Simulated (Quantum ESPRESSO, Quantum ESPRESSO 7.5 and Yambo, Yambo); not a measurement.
## MoS2 (2H monolayer): G0W0 with Yambo, start to end

Wanted: ground state, empty states, screening and self-energy for MoS2 (2H monolayer).

Main program and level: Quantum ESPRESSO 7.5 and Yambo 5.3.0; PBE and many-body steps on it, plane waves.

**The experiments to reproduce.**

- Gap 2.161 ± 0.003 eV: free-particle direct gap at K; magneto-absorption of Rydberg excitons; 4 K; monolayer (exfoliated monolayer encapsulated in hBN, sample 1) (“Revealing exciton masses and dielectric properties of monolayer semiconductors with high magnetic fields”, 2019, pmc:6744484).

- Gap 2.5 eV: fundamental (single-particle) direct gap, lower bound from photocurrent onset; photocurrent spectroscopy; 77 K; monolayer (suspended monolayer device) (“Probing excitonic states in suspended two-dimensional semiconductors by photocurrent spectroscopy”, 2014, pmc:4198869).

- Gap 1.83 eV: direct optical gap at K from PL; micro-photoluminescence; 300 K; monolayer (CVD flake transferred onto epitaxial graphene on SiC) on epitaxial graphene/4H-SiC(0001) (“Large area molybdenum disulphide- epitaxial graphene vertical Van der Waals heterostructures”, 2016, pmc:4894673).

- Gap 2.4 eV: quasiparticle gap of monolayer from STS; scanning tunnelling spectroscopy; monolayer (CVD-grown on highly oriented pyrolytic graphite, n-type, UHV) on HOPG (“Nanoscale redox mapping at the MoS2-liquid interface”, 2021, pmc:7910562).

- Gap 1.87 eV: optical gap, A exciton peak from PL; photoluminescence, 532 nm excitation; monolayer (as-grown CVD monolayer, ambient conditions) on SiO2/Si (“Probing the Relationship between Defects and Enhanced Mobility in MoS2 Monolayers Grown by Mo Foil”, 2024, arxiv:2405.17373).

This is a selection; 32 further reports are not listed.

Most raw output is cut from this account.

## Step 1: The starting structure

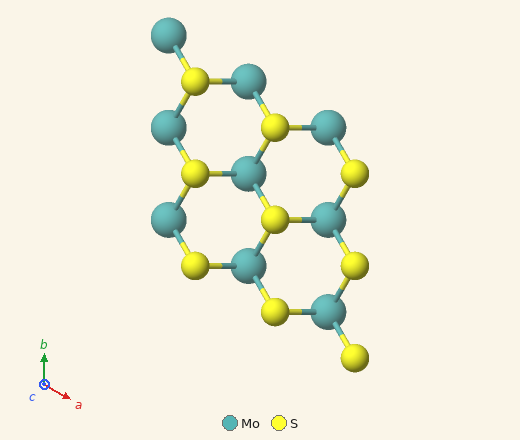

Start, viewed from above; molybdenum teal, sulfur yellow. 3×3×1 cells are drawn.

The cell holds 3 atoms: 1 Mo and 2 S. Its edges and angles: a = 3.185 Å, b = 3.185 Å, c = 16.000 Å, α = 90.0°, β = 90.0°, γ = 120.0°. Vacuum lies along c.

The structure was relaxed with PBE. The runs that relaxed it are not among those shown.

## Step 2: Ground state

This step: Quantum ESPRESSO 7.5; DFT, PBE with spin-orbit coupling, plane waves, norm-conserving pseudopotentials.

The ground-state density comes first.

The input, pw.in:

```
&control
  calculation = 'scf'
  prefix = 'x'
  outdir = 'o'
  pseudo_dir = 'pseudo'
/
&system
  ibrav = 0
  nat = 3
  ntyp = 2
  ecutwfc = 72.0
  nbnd = 36
  force_symmorphic = .true.
  noncolin = .true.
  lspinorb = .true.
/
&electrons
  conv_thr = 1e-10
  electron_maxstep = 80
  mixing_beta = 0.5
/
ATOMIC_SPECIES
  Mo 95.95 Mo.upf
  S 32.06 S.upf
CELL_PARAMETERS angstrom
  3.1851870510 -0.0000000003 0.0000000000
  -1.5925935253 2.7584529021 0.0000000000
  0.0000000000 0.0000000000 16.0000000000
ATOMIC_POSITIONS crystal
  Mo 0.3333333333 0.6666666667 0.5000000000
  S 0.6666666667 0.3333333333 0.5976878787
  S 0.6666666667 0.3333333333 0.4023121213
K_POINTS automatic
  12 12 1 0 0 0
```

Started as:

```console
$ OMP_NUM_THREADS=1 mpirun -n 4 pw.x -nk 4 -in pw.in > pw.out
```

Elapsed: 92 s, on 4 MPI ranks of Arm Neoverse V1, shared host; peak memory 1.1 GiB; 6.1 min of CPU time.

Numbers from this step:

* total energy: -2515.5295 eV
* gap: 1.598 eV
* k of the valence top: 0.3333, 0.3333, 0
* k of the conduction bottom: 0.3333, 0.3333, 0
* least direct gap: 1.598 eV

The gap is direct, at (0.333, 0.333, 0.000).

## Step 3: Bands along the symmetry lines

The cheap functional maps the bands first; the places of the edges decide which points the dearer methods must see.

The input, pw.in:

```
&control
  calculation = 'bands'
  prefix = 'x'
  outdir = 'o'
  pseudo_dir = 'pseudo'
/
&system
  ibrav = 0
  nat = 3
  ntyp = 2
  ecutwfc = 72.0
  nbnd = 38
  force_symmorphic = .true.
  noncolin = .true.
  lspinorb = .true.
/
&electrons
  conv_thr = 1e-9
  electron_maxstep = 80
  diago_full_acc = .true.
  diago_thr_init = 5e-6
/
ATOMIC_SPECIES
  Mo 95.95 Mo.upf
  S 32.06 S.upf
CELL_PARAMETERS angstrom
  3.1851870510 -0.0000000003 0.0000000000
  -1.5925935253 2.7584529021 0.0000000000
  0.0000000000 0.0000000000 16.0000000000
ATOMIC_POSITIONS crystal
  Mo 0.3333333333 0.6666666667 0.5000000000
  S 0.6666666667 0.3333333333 0.5976878787
  S 0.6666666667 0.3333333333 0.4023121213
K_POINTS crystal
  25
  0.00000000 0.00000000 0.00000000 1
  0.06250000 0.00000000 0.00000000 1
  0.12500000 0.00000000 0.00000000 1
  0.18750000 0.00000000 0.00000000 1
  0.25000000 0.00000000 0.00000000 1
  0.31250000 0.00000000 0.00000000 1
  0.37500000 0.00000000 0.00000000 1
  0.43750000 0.00000000 0.00000000 1
  0.50000000 0.00000000 0.00000000 1
  0.47916667 0.04166667 0.00000000 1
  0.45833333 0.08333333 0.00000000 1
  0.43750000 0.12500000 0.00000000 1
  0.41666666 0.16666666 0.00000000 1
  0.39583333 0.20833333 0.00000000 1
  0.37500000 0.25000000 0.00000000 1
  0.35416666 0.29166666 0.00000000 1
  0.33333333 0.33333333 0.00000000 1
  0.29166666 0.29166666 0.00000000 1
  0.25000000 0.25000000 0.00000000 1
  0.20833333 0.20833333 0.00000000 1
  0.16666666 0.16666666 0.00000000 1
  0.12500000 0.12500000 0.00000000 1
  0.08333333 0.08333333 0.00000000 1
  0.04166667 0.04166667 0.00000000 1
  0.00000000 0.00000000 0.00000000 1
```

Wall time 43 s (4 MPI ranks); peak memory 0.65 GiB; 2.8 min of CPU time.

Numbers from this step:

```yaml
gap: 1.598 eV
k_of_the_valence_top: 0.3333, 0.3333, 0
k_of_the_conduction_bottom: 0.3333, 0.3333, 0
least_direct_gap: 1.598 eV
```

The gap is 1.598 eV, as in the run before at this level.

The electronic bands at the labelled points (eV, zero at the top of the highest filled band):

```
point  band 23  band 24  band 25  band 26  band 27  band 28  band 29  band 30
    Γ    -1.52    -1.52    -0.05    -0.05     2.65     2.65     2.73     2.73
    M    -1.04    -1.04    -0.68    -0.68     2.17     2.17     2.69     2.69
    K    -2.21    -2.19    -0.15     0.00     1.60     1.60     2.99     3.02
    Γ    -1.52    -1.52    -0.05    -0.05     2.65     2.65     2.73     2.73
```

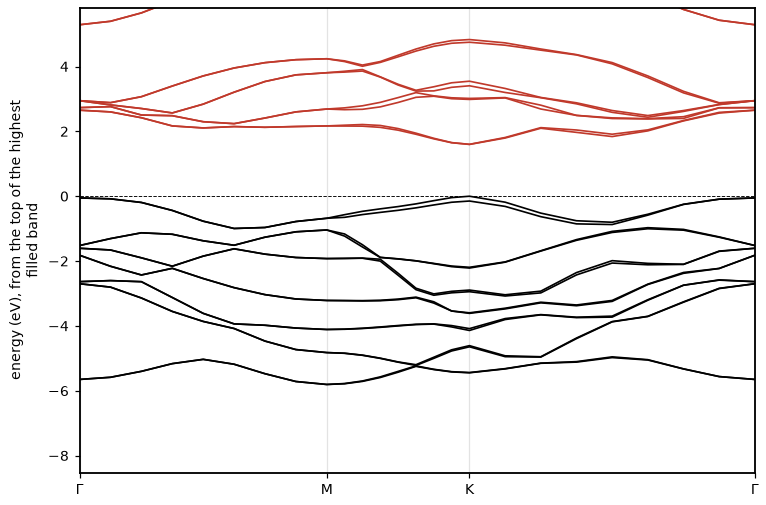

Electronic bands along the path; lines of filled and empty bands in two colours.

## Step 4: Empty states on the mesh, 6×6×1 mesh, 326 bands

The sums over transitions need many empty states on a uniform mesh; this step solves for them.

The input, pw.in:

```
&control
  calculation = 'nscf'
  prefix = 'x'
  outdir = 'o'
  pseudo_dir = 'pseudo'
/
&system
  ibrav = 0
  nat = 3
  ntyp = 2
  ecutwfc = 72.0
  nbnd = 326
  force_symmorphic = .true.
  noncolin = .true.
  lspinorb = .true.
/
&electrons
  conv_thr = 1e-9
  electron_maxstep = 80
  diago_full_acc = .true.
  diago_thr_init = 5e-6
/
ATOMIC_SPECIES
  Mo 95.95 Mo.upf
  S 32.06 S.upf
CELL_PARAMETERS angstrom
  3.1851870510 -0.0000000003 0.0000000000
  -1.5925935253 2.7584529021 0.0000000000
  0.0000000000 0.0000000000 16.0000000000
ATOMIC_POSITIONS crystal
  Mo 0.3333333333 0.6666666667 0.5000000000
  S 0.6666666667 0.3333333333 0.5976878787
  S 0.6666666667 0.3333333333 0.4023121213
K_POINTS automatic
  6 6 1 0 0 0
```

The job ended after 4 min (4 MPI ranks; peak memory 2.4 GiB; 16 min of CPU time).

Numbers from this step:

- gap: 1.598 eV
- k of the valence top: 0.3333, 0.3333, 0
- k of the conduction bottom: 0.3333, 0.3333, 0
- least direct gap: 1.598 eV
- k points computed: 7
- lowest point of the top converged band, above the valence top: 57.3076 eV

On this mesh the gap is 1.598 eV.

## Step 5: Conversion and set-up

This step: Yambo 5.3.0; conversion and set-up on PBE with spin-orbit coupling, plane waves, norm-conserving pseudopotentials.

The states are converted to the many-body program's format and the q mesh is built.

Started as:

```console
$ (cd o/x.save; p2y > p2y.log; mv SAVE ../..); yambo > setup.log
```

## Step 6: Screening and self-energy, 6×6×1 mesh, 326 bands, screening to 176.9 eV

G0W0 replaces the xc potential by the self-energy, built once from these orbitals. Only a window of levels is corrected, while the sums run over the empty bands that the input names.

This step: G0W0 on PBE with spin-orbit coupling, plane waves, norm-conserving pseudopotentials.

The input, gw3.in:

```
HF_and_locXC
gw0
dyson
ppa
em1d
rim_cut
rim_w
RandQpts= 3000000
RandGvec= 100 RL
CUTGeo= "slab z"
RandGvecW= 9 RL
EXXRLvcs= 72 Ry
VXCRLvcs= 288 Ry
Chimod= "HARTREE"
% BndsRnXp
 1 | 326 |
%
NGsBlkXp= 13 Ry
% LongDrXp
 1 | 1 | 0 |
%
% GbndRnge
 1 | 326 |
%
DysSolver= "n"
ExtendOut
PPAPntXp= 27.21138 eV
% QPkrange
 7 | 7 | 23 | 30 |
 1 | 1 | 23 | 30 |
%
```

Started as:

```console
$ OMP_NUM_THREADS=1 mpirun -n 4 yambo -F gw3.in -J gw3 -C gw3 > gw3.log
```

This step gave:

```
G0W0 gap on the points computed              : 2.500 eV
starting gap on the mesh                     : 1.598 eV
k of the valence top                         : 0.3333, 0.3333, 0
k of the conduction bottom                   : 0.3333, 0.3333, 0
least direct G0W0 gap on the computed points : 2.500 eV
Z at the valence top                         : 0.7360
Z at the conduction bottom                   : 0.7307
```

The gap on the mesh goes from 1.60 eV to 2.50 eV, a correction of +0.90 eV.

Limits: finite bands, cutoff and mesh. v1 is the top filled band, c1 the lowest empty one. Levels before and after the correction, in eV, zero at the valence-band top of each column:

```
           conduction bottom  valence top
Kohn-Sham               1.60         0.00
     G0W0               2.50         0.00
```

```
                        level  energy (eV)
Kohn-Sham  (0.333 0.333 0) v4       -2.215
Kohn-Sham  (0.333 0.333 0) v3       -2.191
Kohn-Sham  (0.333 0.333 0) v2       -0.148
Kohn-Sham  (0.333 0.333 0) v1        0.000
Kohn-Sham  (0.333 0.333 0) c1        1.598
Kohn-Sham  (0.333 0.333 0) c2        1.601
Kohn-Sham  (0.333 0.333 0) c3        2.986
Kohn-Sham  (0.333 0.333 0) c4        3.017
     G0W0  (0.333 0.333 0) v4       -2.712
     G0W0  (0.333 0.333 0) v3       -2.693
     G0W0  (0.333 0.333 0) v2       -0.144
     G0W0  (0.333 0.333 0) v1        0.000
     G0W0  (0.333 0.333 0) c1        2.500
     G0W0  (0.333 0.333 0) c2        2.506
     G0W0  (0.333 0.333 0) c3        3.831
     G0W0  (0.333 0.333 0) c4        3.865
```

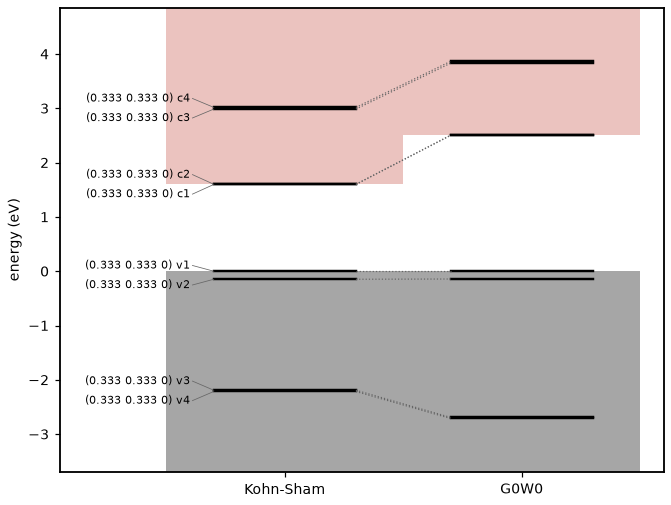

Levels before and after the correction. Shaded: valence and conduction bands.

## Step 7: Where the time went

Times are wall times on the hardware named with each run, good to a factor of about two.

```
                          step    time  memory (GiB)
                  ground state    92 s           1.1
bands along the symmetry lines    43 s          0.65
      empty states on the mesh   4 min           2.4
```

## Step 8: Summary of results

```yaml
pbe_gap: 1.60 eV, direct
g0w0_gap_on_the_mesh: 2.50 eV
gw_settings: 6×6×1 mesh, 326 bands, screening to 176.9 eV, Godby-Needs plasmon pole
known_limits: not at the basis limit
```

In words: G0W0 moves the gap on the mesh from 1.60 eV to 2.50 eV (+0.90 eV), with Z of 0.74 and 0.73 at the edges. Only 2 of the mesh's irreducible points were corrected, so a valley elsewhere could overtake. The dearest step here is «screening and self-energy». Against experiment, by G0W0@PBE: the direct gap of 2.50 eV lies +0.34 eV from the measured 2.161 ± 0.003 eV (electronic, 4 K, encapsulated, 2019); the direct gap of 2.50 eV lies −0.0001 eV from the measured 2.5 eV (electronic, 77 K, lower bound, suspended, 2014); the direct gap of 2.50 eV lies +0.67 eV from the measured 1.83 eV (exciton, 300 K, on epitaxial graphene/4H-SiC(0001), 2016); the gap of 2.50 eV lies +0.10 eV from the measured 2.4 eV (electronic, on HOPG, 2021); the direct gap of 2.50 eV lies +0.63 eV from the measured 1.87 eV (exciton, on SiO2/Si, 2024). An exciton line or allowed optical edge lies below the quasiparticle gap by the binding energy; a forbidden edge can push the onset above it. The computed sheet is free-standing; a substrate or cover screens it further and lowers both gap and binding, while the exciton line moves little. The calculation has static nuclei and no excitons; a measured gap holds zero-point and thermal motion, which mostly lowers it. Bands and cutoff are finite, so the gap is not at the basis limit. The miss can reach some tenths of an eV and take either sign; the mesh is an error of its own. In the G0W0 run levels were corrected at 2 k points alone, so a gap called «on the mesh» is the least over those, and an edge elsewhere would be missed.

[Paths, hosts, dates, memory and timing lines, banners, echoed tables and standing remarks are left out of the program output.]

[Logs are printed without paths, hosts, clocks, repeated set-up lines and the standing remarks that a program may print on its own settings, such as how far it seeks lower states.]

[Runs of the session that timed out or met a known fault of the program may be left out.]

[Hosts, paths, dates, database ids (printed as entryN), source tags and the programs' standing remarks are cut or masked in the printed files.]
